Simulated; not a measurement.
# Charge state +1 of H_i (antibonding, by Br) in BiBrO (P4/nmm)

One charge state (+1) of a hydrogen interstitial in BiBrO (P4/nmm), run in a cell of 48 host atoms with 1 H put in.

Calculated with an electronic-structure code; plane-wave PAW DFT, PBEsol; relaxation and single points of a defect supercell at fixed charge in a uniform background.

**1. Starting point**

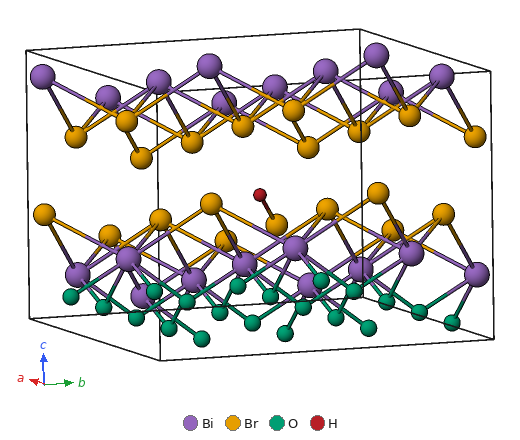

Start, viewed slightly off an axis; bismuth purple, bromine orange, oxygen teal, hydrogen red. Some periodic images of atoms are drawn too.

The cell holds 49 atoms: 16 Bi, 16 Br, 16 O and 1 H. Cell: a = 11.045 Å, b = 11.045 Å, c = 8.339 Å, α = 90.0°, β = 90.0°, γ = 90.0°. It derives from BiBrO (space group P4/nmm). Nearest the centre at fractional (0.501, 0.375, 0.428): H49 at 0.00 Å, Br8 at 1.59 Å, Br29 at 2.40 Å, Bi27 at 2.69 Å, Br43 at 3.18 Å, Br31 at 3.18 Å, Br18 at 3.66 Å, Br6 at 3.66 Å. The cell carries charge +1.

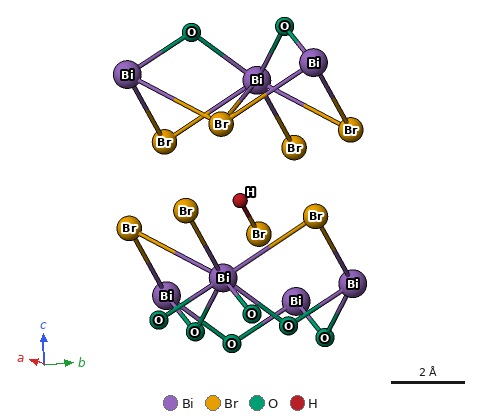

The atoms within 5 Å of the centre.

As a file:

```xyz
49
Lattice="7.8102 7.8102 0.0000 -7.8102 7.8102 0.0000 0.0000 0.0000 8.3390" Properties=species:S:1:pos:R:3 pbc="T T T"
Bi    0.0000    1.9525    7.0848
Bi    0.0000    5.8576    7.0848
Bi   -1.9525    3.9051    1.2542
Bi    1.9525    3.9051    1.2542
Br   -1.9525    3.9051    5.5381
Br    1.9525    3.9051    5.5381
Br    0.0000    1.9525    2.8009
Br    0.0000    5.8576    2.8009
O     0.0000    0.0000    0.0000
O     0.0000    3.9051    0.0000
O    -1.9525    1.9525    0.0000
O     1.9525    1.9525    0.0000
Bi   -3.9051    5.8576    7.0848
Bi   -3.9051    9.7627    7.0848
Bi   -5.8576    7.8102    1.2542
Bi   -1.9525    7.8102    1.2542
Br   -5.8576    7.8102    5.5381
Br   -1.9525    7.8102    5.5381
Br   -3.9051    5.8576    2.8009
Br   -3.9051    9.7627    2.8009
O    -3.9051    3.9051    0.0000
O    -3.9051    7.8102    0.0000
O    -5.8576    5.8576    0.0000
O    -1.9525    5.8576    0.0000
Bi    3.9051    5.8576    7.0848
Bi    3.9051    9.7627    7.0848
Bi    1.9525    7.8102    1.2542
Bi    5.8576    7.8102    1.2542
Br    1.9525    7.8102    5.5381
Br    5.8576    7.8102    5.5381
Br    3.9051    5.8576    2.8009
Br    3.9051    9.7627    2.8009
O     3.9051    3.9051    0.0000
O     3.9051    7.8102    0.0000
O     1.9525    5.8576    0.0000
O     5.8576    5.8576    0.0000
Bi    0.0000    9.7627    7.0848
Bi    0.0000   13.6678    7.0848
Bi   -1.9525   11.7152    1.2542
Bi    1.9525   11.7152    1.2542
Br   -1.9525   11.7152    5.5381
Br    1.9525   11.7152    5.5381
Br    0.0000    9.7627    2.8009
Br    0.0000   13.6678    2.8009
O     0.0000    7.8102    0.0000
O     0.0000   11.7152    0.0000
O    -1.9525    9.7627    0.0000
O     1.9525    9.7627    0.0000
H     0.9803    6.8379    3.5706
```

The host's dielectric constants go in as inputs: (7.26, 7.26, 5.05) for the electrons alone, (52.25, 52.25, 8.43) with the ions, from a response run on this crystal (DFPT, PBEsol) at that run's own cell.

The cell's shortest repeat is 8.3 Å.

**2. Relaxing the atoms, PBEsol**

Random displacements of about 0.05 Å break the site symmetry at the start, so that the relaxation can reach a distorted minimum if there is one. Forces are taken at the zone centre alone. The cell holds 1 electron fewer than the neutral one, with a uniform background that keeps it neutral on the whole.

Contents of qp1.relax_smeared/input.yaml:

```yaml
crystal:
  lattice:
    - [3.90507521, 3.90507521, 0.0]
    - [-3.90507521, 3.90507521, 0.0]
    - [0.0, 0.0, 8.33899773]
  atoms:
    - { symbol: Bi, position: [0.25, 0.25, 0.84960258] }
    - { symbol: Bi, position: [0.75, 0.75, 0.84960258] }
    - { symbol: Bi, position: [0.25, 0.75, 0.15039742] }
    - { symbol: Bi, position: [0.75, 0.25, 0.15039742] }
    - { symbol: Br, position: [0.25, 0.75, 0.66412126] }
    - { symbol: Br, position: [0.75, 0.25, 0.66412126] }
    - { symbol: Br, position: [0.25, 0.25, 0.33587874] }
    - { symbol: Br, position: [0.75, 0.75, 0.33587874] }
    - { symbol: O, position: [0.0, 0.0, 0.0] }
    - { symbol: O, position: [0.5, 0.5, 0.0] }
    - { symbol: O, position: [0.0, 0.5, 0.0] }
    - { symbol: O, position: [0.5, 0.0, 0.0] }
  supercell: [2, 2, 1]
  defects:
    - { interstitial: { symbol: H, position: [0.500517, 0.375, 0.428176] } }
total_charge: 1
basis:
  ecutwfc: 420
  xc_grid: 2
hamiltonian:
  xc: pbesol
kpoints:
  mp_grid: { grid: [1, 1, 1] }
scf:
  occupations: { method: fermi_dirac, width: 0.01 }
  max_iter: 100
output:
  forces: true
  charged_corrections: { epsilon: [7.26, 7.26, 5.05], static_epsilon: [52.25, 52.25, 8.43] }
relax:
  f_tol: 0.01
  max_steps: 80
  random_displacement: { amplitude: 0.05, seed: 7 }
checkpoint:
  write: "../qp1.relax_smeared.run"
  compress: false
  write_wavefunctions: true
  write_every: 100000
```

Started as:

```console
$ dft run input.yaml --threads 4 --pin off --max-ram 7536MiB --backend cpu --events-out ev --progress --plain --runs-dir out
```

Numbers of over 12 decimals in the logs are rounded to 6 here.

Log:

```text
[... repeated set-up lines and file paths are left out, and long positions are rounded to six places ...]
Engine: dft, x86_64-unknown-linux-gnu
Pseudopotentials: kind: paw
Pseudopotential: Bi, paw, valence charge 15, recommended cutoff 420 eV (normal), Bi.paw
Pseudopotential: Br, paw, valence charge 7, recommended cutoff 420 eV (normal), Br.paw
Pseudopotential: O, paw, valence charge 6, recommended cutoff 420 eV (normal), O.paw
Pseudopotential: H, paw, valence charge 1, recommended cutoff 420 eV (normal), H.paw
Functional definition: PBEsol
  exchange = pbesol_x
  correlation = pbesol_c
Crystal: 49 atoms, lattice volume = 1017.332 Å³
Basis set: ecut = 420 eV, 19855 PW (Γ), exchange–correlation on 150×150×120 points (8 copies of the dense FFT grid, shifted against one another)
Bands: 273, of which v1, the nominal top of the filled ones, is band 224 counted from 1 (223 counted from 0)
Symmetry: 1 space group operations
k-points: 1
Non-local potential: Bi, projectors of the file, l = 0: 2, l = 1: 2, l = 2: 2, l = 3: 2
Non-local potential: Br, projectors of the file, l = 0: 2, l = 1: 2, l = 2: 2
Non-local potential: O, projectors of the file, l = 0: 2, l = 1: 2, l = 2: 1
Non-local potential: H, projectors of the file, l = 0: 2, l = 1: 1
PAW form: soft (Blöchl's): semilocal exchange-correlation on the pseudo side does not see the compensation charge
PAW frozen core: Bi, regenerated for the run's functional, and the local potential with it (the file was generated under x = pbe(κ = 0.804, μ = 0.219515), c = pbe(β = 0.066725))
PAW frozen core: Br, regenerated for the run's functional, and the local potential with it (the file was generated under x = pbe(κ = 0.804, μ = 0.219515), c = pbe(β = 0.066725))
PAW frozen core: O, regenerated for the run's functional, and the local potential with it (the file was generated under x = pbe(κ = 0.804, μ = 0.219515), c = pbe(β = 0.066725))
PAW one-centre angular grid: Bi, 590 points (default); XC on 64 Gauss nodes
PAW one-centre angular grid: Br, 110 points (default); XC on 64 Gauss nodes
PAW one-centre angular grid: O, 110 points (default); XC on 64 Gauss nodes
PAW one-centre angular grid: H, 110 points (default); XC on 64 Gauss nodes
Initial density: superposition of atomic densities (neutral atoms scaled as one to the charged cell's electrons: chi_scale 0, normalization atom), corrected by the library's trained network
Initial wavefunctions: pseudopotential atomic-orbital guess
Functional: x = pbesol(κ = 0.804, μ = 0.123457), c = pbesol(β = 0.046)
SCF iter   1: F=—  HF=-248666.018423 eV  |F-HF|=—  |Δ(HF+E_count)|=         —  Δρ=5.94e-3  dr2=1.44e0  ethr=1.77e-3  ⟨swp⟩=8.0  Hψ=1323  notcnv=0
preconditioner: auto → Resta (q_TF=auto, 2.380 Å⁻¹)  ε∞=3.2  [insulator: Δε(μ)=2.193 eV  Ē_g=16.458 eV  σ=0.010 eV  W_gap=1.00  n_scr=230 (ndim 8)  ℏωp=24.6 eV  f_vac=0.023  D(μ)=0.00/eV (n_scr^D=0)  ε∞_Penn≈3.2]
SCF iter   2: F=—  HF=-248665.687201 eV  |F-HF|=—  |Δ(HF+E_count)|=   3.31e-1  Δρ=2.39e-3  dr2=7.44e-2  ethr=3.20e-4  ⟨swp⟩=3.0  Hψ=415  notcnv=0  defer=40
SCF iter   3: F=—  HF=-248665.669086 eV  |F-HF|=—  |Δ(HF+E_count)|=   1.81e-2  Δρ=1.15e-3  dr2=2.09e-2  ethr=1.66e-5  ⟨swp⟩=3.0  Hψ=490  notcnv=0  defer=40
SCF iter   4: F=—  HF=-248665.665780 eV  |F-HF|=—  |Δ(HF+E_count)|=   3.31e-3  Δρ=7.35e-4  dr2=5.06e-3  ethr=4.66e-6  ⟨swp⟩=2.0  Hψ=375  notcnv=0  defer=40
SCF iter   5: F=—  HF=-248665.664779 eV  |F-HF|=—  |Δ(HF+E_count)|=   1.00e-3  Δρ=1.74e-4  dr2=2.89e-4  ethr=1.13e-6  ⟨swp⟩=2.0  Hψ=331  notcnv=0  defer=40
SCF iter   6: F=—  HF=-248665.664127 eV  |F-HF|=—  |Δ(HF+E_count)|=   6.52e-4  Δρ=1.31e-4  dr2=1.77e-4  ethr=6.46e-8  ⟨swp⟩=2.0  Hψ=417  notcnv=0  defer=40
SCF iter   7: F=-248665.664103 eV  HF=-248665.664101 eV  |F-HF|=1.61e-6  |Δ(HF+E_count)|=   2.56e-5  Δρ=1.60e-5  dr2=2.21e-6  ethr=5.58e-10  ⟨swp⟩=6.0  Hψ=1136  notcnv=0
SCF 1 converged in 7 iterations: F = -248665.664103 eV  dr2 = 2.21e-6
  greatest PAW one-centre occupation: 0.991 electrons in one spin orbital (limit 2), on the Bi atom at site 38 (counted from 0), in its partial waves of l = 2
relax step   1: F+E_penalty+E_count = -248665.66410273 eV  Δ(F+E_penalty+E_count) = +0.000e0 eV  max|allowed force component| = 1.573e0 eV/Å  Δτ_max = 0.0000 Å  (7 SCF iters, dr2 threshold 2.50e-6 eV, accepted)
[... the SCF cycles and remarks between the steps are left out from here to the last step ...]
relax step   2: F+E_penalty+E_count = -248666.35688150 eV  Δ(F+E_penalty+E_count) = -6.928e-1 eV  max|allowed force component| = 4.995e-1 eV/Å  Δτ_max = 0.1946 Å  (6 SCF iters, dr2 threshold 1.00e-4 eV, accepted)
relax step   3: F+E_penalty+E_count = -248666.53684593 eV  Δ(F+E_penalty+E_count) = -1.800e-1 eV  max|allowed force component| = 4.142e-1 eV/Å  Δτ_max = 0.1935 Å  (7 SCF iters, dr2 threshold 1.56e-5 eV, accepted)
relax step   4: F+E_penalty+E_count = -248666.60876055 eV  Δ(F+E_penalty+E_count) = -7.191e-2 eV  max|allowed force component| = 5.603e-1 eV/Å  Δτ_max = 0.1502 Å  (6 SCF iters, dr2 threshold 1.73e-5 eV, accepted)
relax step   5: F+E_penalty+E_count = -248666.64539256 eV  Δ(F+E_penalty+E_count) = -3.663e-2 eV  max|allowed force component| = 2.228e-1 eV/Å  Δτ_max = 0.1059 Å  (6 SCF iters, dr2 threshold 1.00e-4 eV, accepted)
relax step   6: F+E_penalty+E_count = -248666.66489519 eV  Δ(F+E_penalty+E_count) = -1.950e-2 eV  max|allowed force component| = 9.255e-2 eV/Å  Δτ_max = 0.1872 Å  (6 SCF iters, dr2 threshold 7.85e-6 eV, accepted)
relax step   7: F+E_penalty+E_count = -248666.67169021 eV  Δ(F+E_penalty+E_count) = -6.795e-3 eV  max|allowed force component| = 3.960e-2 eV/Å  Δτ_max = 0.0485 Å  (6 SCF iters, dr2 threshold 1.35e-6 eV, accepted)
relax step   8: F+E_penalty+E_count = -248666.67274300 eV  Δ(F+E_penalty+E_count) = -1.053e-3 eV  max|allowed force component| = 1.472e-2 eV/Å  Δτ_max = 0.0106 Å  (6 SCF iters, dr2 threshold 2.71e-7 eV, accepted)
SCF iter   1: F=—  HF=-248666.673553 eV  |F-HF|=—  |Δ(HF+E_count)|=         —  Δρ=7.88e-5  dr2=5.25e-5  ethr=1.32e-7  ⟨swp⟩=5.0  Hψ=659  notcnv=0  defer=41
SCF iter   2: F=—  HF=-248666.672816 eV  |F-HF|=—  |Δ(HF+E_count)|=   7.38e-4  Δρ=3.75e-5  dr2=8.95e-6  ethr=1.17e-8  ⟨swp⟩=2.0  Hψ=489  notcnv=0  defer=41
SCF iter   3: F=—  HF=-248666.672815 eV  |F-HF|=—  |Δ(HF+E_count)|=   1.01e-6  Δρ=1.85e-5  dr2=3.38e-6  ethr=2.00e-9  ⟨swp⟩=2.0  Hψ=410  notcnv=0  defer=41
SCF iter   4: F=—  HF=-248666.672814 eV  |F-HF|=—  |Δ(HF+E_count)|=   3.77e-7  Δρ=7.58e-6  dr2=6.21e-7  ethr=7.54e-10  ⟨swp⟩=3.0  Hψ=379  notcnv=0  defer=41
SCF iter   5: F=-248666.672814 eV  HF=-248666.672814 eV  |F-HF|=9.40e-9  |Δ(HF+E_count)|=   5.51e-8  Δρ=1.74e-6  dr2=3.96e-8  ethr=2.23e-11  ⟨swp⟩=4.0  Hψ=983  notcnv=0
SCF 9 converged in 5 iterations: F = -248666.672814 eV  dr2 = 3.96e-8
relax step   9: F+E_penalty+E_count = -248666.67281415 eV  Δ(F+E_penalty+E_count) = -7.114e-5 eV  max|allowed force component| = 3.457e-3 eV/Å  Δτ_max = 0.0034 Å  (5 SCF iters, accepted)
NSCF: frozen V_eff on 1 k-points
the band table was solved once a step of the walk had ended and its energy, with any forces and stress, was formed, with the checks that follow a solve (1007 applications of the Hamiltonian). They found nothing against the state; [...]
SCF converged after 5 iterations
Free energy (F): -248666.672814 eV
Harris-Foulkes:  -248666.672814 eV  (|F-HF|=9.40e-9)
Internal energy: -248666.672814 eV  (E = F + TS)
E sigma→0 (E₀):  -248666.672814 eV
Fermi energy:    8.219884 eV
--- Per-component energies (eV) ---
  E_band       = -1986.924233
  E_kinetic    = 9750.002844
  E_local      = -45966.608878  (includes V_loc(G=0)·N_el)
  E_nonlocal   = 10963.424373
  E_hartree    = 17055.098058
  E_xc         = -7770.803940
  E_vxc        = -5482.012727  (∫ρ·V_xc dr)
  E_paw        = -205833.873786  (= ΣΔE_a)
  E_vpaw       = -5361.967859  (= ΣTr[D̂ρ^β])
  E_aug_tail   = 0.030882  (compensation charges beyond the density's cutoff)
  E_ewald      = -26867.419333
  E_core_change = 3.476967  (= ΣΔE_core)
  E_smearing   = -0.000000  (= −TS)
  E_closure    = -0.000000  (closes the sum)
  E_deformation_potential = 14.006364  (in the stress; not in F)
  Σ components = -248666.672814   (vs F -248666.672814, Δ=0.00e0)
--- Forces (eV/Å), atoms counted from 1 ---
  atom   1  Bi    -0.00009145    -0.00082392    -0.00105413
  atom   2  Bi     0.00000699     0.00109358    -0.00130923
  [... 3 atoms left out ...]
  atom   6  Br     0.00035573    -0.00037159     0.00039024
  [... 1 atom left out ...]
  atom   8  Br    -0.00345753    -0.00304177    -0.00254452
  [... 9 atoms left out ...]
  atom  18  Br    -0.00027260     0.00075373     0.00031024
  [... 8 atoms left out ...]
  atom  27  Bi    -0.00055164     0.00027416     0.00156387
  [... 1 atom left out ...]
  atom  29  Br     0.00280332     0.00326107     0.00334506
  [... 1 atom left out ...]
  atom  31  Br     0.00009185    -0.00009128     0.00042196
  [... 11 atoms left out ...]
  atom  43  Br    -0.00017438     0.00005097     0.00011860
  [... 1 atom left out ...]
  atom  45  O     -0.00018800     0.00120205     0.00084783
  [... 3 atoms left out ...]
  atom  49  H      0.00049409    -0.00030565    -0.00128925
  max |Σ_I F_I| component: 1.40e-5 eV/Å
--- Charged-cell corrections in eV (Makov–Payne, q = +1.000 e, ε = [52.250, 52.250, 8.430]) ---
  F (periodic)     = -248666.672814  (uncorrected; the corrections below are reported, never added to it)
  E_corr1          = +0.060003  (monopole, q²α_M/2ε̄L, of the cell on which ε is isotropic)
  F Makov-Payne    = -248666.612812  (F + E_corr1; no measured alignment; for a localised charge, not one spread in a band: unchecked)
  no potential alignment in this run, which stands beside a crystal: run the host's input off dft write-host-input, and read the two finished runs by dft place-levels (neither reads a slab, a wire or a sheet, whose cell leaves a vacuum)
--- Band table (eV) ---
  k-point 0: bands = ["-15.0413", "-15.0184", "-15.0121", "-15.0014", [... 265 left out ...] "13.3570", "13.5862", "13.7592", "13.9899"]
--- Relaxed structure (9 steps of the walk, 9 accepted, 0 SCFs on fresh bases) ---
  F+E_penalty+E_count = -248666.67281415 eV   max|allowed force component| = 3.457e-3 eV/Å
  atoms:
    - { symbol: Bi, position: [0.125930, 0.122938, 0.848372] }
    - { symbol: Bi, position: [0.370810, 0.374306, 0.855159] }
    [... 3 atoms left out ...]
    - { symbol: Br, position: [0.373117, 0.122420, 0.660465] }
    [... 1 atom left out ...]
    - { symbol: Br, position: [0.382336, 0.374303, 0.366804] }
    [... 9 atoms left out ...]
    - { symbol: Br, position: [0.373104, 0.626189, 0.660463] }
    [... 8 atoms left out ...]
    - { symbol: Bi, position: [0.628821, 0.374315, 0.141172] }
    [... 1 atom left out ...]
    - { symbol: Br, position: [0.617358, 0.374307, 0.629518] }
    [... 1 atom left out ...]
    - { symbol: Br, position: [0.626553, 0.122422, 0.335877] }
    [... 11 atoms left out ...]
    - { symbol: Br, position: [0.626561, 0.626200, 0.335889] }
    [... 1 atom left out ...]
    - { symbol: O, position: [0.499826, 0.498754, -0.001851] }
    [... 3 atoms left out ...]
    - { symbol: H, position: [0.499836, 0.374346, 0.498268] }
```

The job ended after 28 s (4 threads of Intel Xeon Platinum 8559C (Emerald Rapids), shared host; peak memory 1.3 GiB).

Relaxation path:

```csv
step,energy less that of the first step (eV),largest force component (eV/Å)
1,0.0000,1.5725
2,-0.6928,0.4995
3,-0.8727,0.4142
4,-0.9447,0.5603
5,-0.9813,0.2228
6,-1.0008,0.0926
7,-1.0076,0.0396
8,-1.0086,0.0147
9,-1.0087,0.0035
```

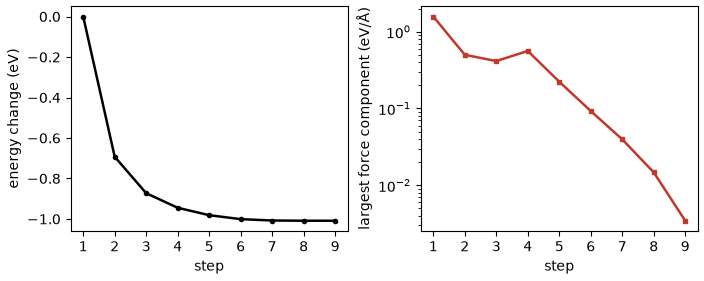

Energy and largest force along the relaxation.

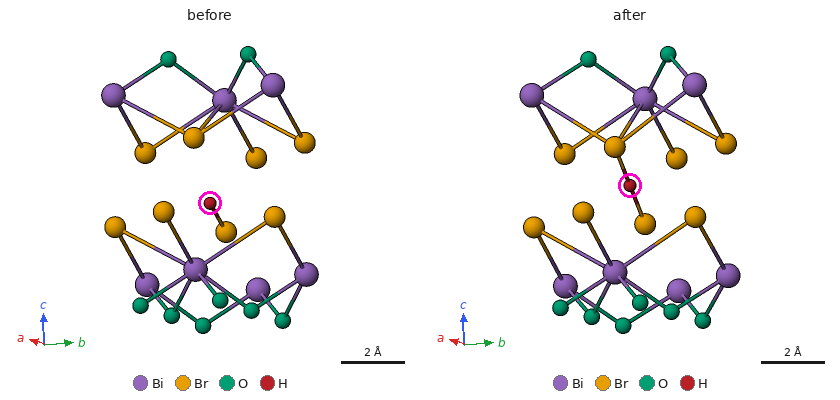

Before and after: the atoms that start within 5 Å of the centre. H49, which moves most, is ringed if it is among them.

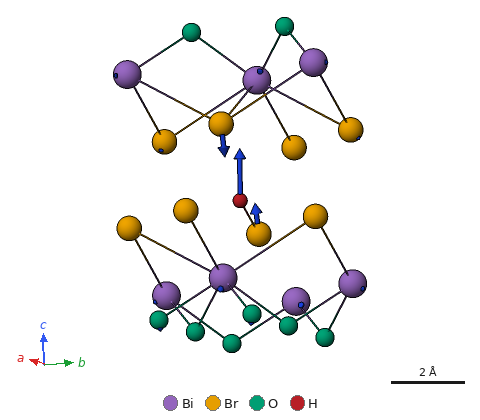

Displacements in the relaxation from the typed sites near the centre, exaggerated, the mean shift taken out; the longest in the cell stands for 0.59 Å.

The atoms that moved most (Å, from the sites as typed, ahead of the random displacement, the mean shift of all atoms taken out):

```csv
atom,dx,dy,dz,length
H49,-0.004,-0.004,0.587,0.587
Br29,-0.058,-0.058,-0.286,0.297
Br8,0.059,0.059,0.261,0.274
Bi27,0.031,0.031,-0.074,0.086
Bi26,0.047,0.047,-0.015,0.068
Bi3,-0.047,-0.047,-0.010,0.067
Bi2,-0.031,-0.031,0.049,0.066
O48,0.003,-0.006,-0.050,0.051
```

The largest force component ends at 0.0035 eV/Å, within the tolerance of 0.01 eV/Å. The energy fell by 1.01 eV, counted from the randomly displaced start.

Neighbours of H49 at the end:

```csv
atom,distance (Å)
Br29,1.698
Br8,1.699
Bi2,3.300
Bi27,3.301
Br18,3.395
Br43,3.396
Br6,3.396
Br31,3.396
```

Among the atoms that came to bonding distance: Br29–H49 1.70 Å (from 2.40).

[end of part 1 of 2]

[Logs are printed without paths, hosts, clocks, repeated set-up lines and the standing remarks that a program may print on its own settings, such as how far it seeks lower states.]

[Hosts, paths, dates, database ids (printed as entryN), source tags and the programs' standing remarks are cut or masked in the printed files.]

[A defect's name tells the site on which it was built; relaxed atoms can leave that site.]

[For some hosts the program warned that the k-mesh of the response run may be too coarse for force constants and the static dielectric constant; such warnings are not shown here.]
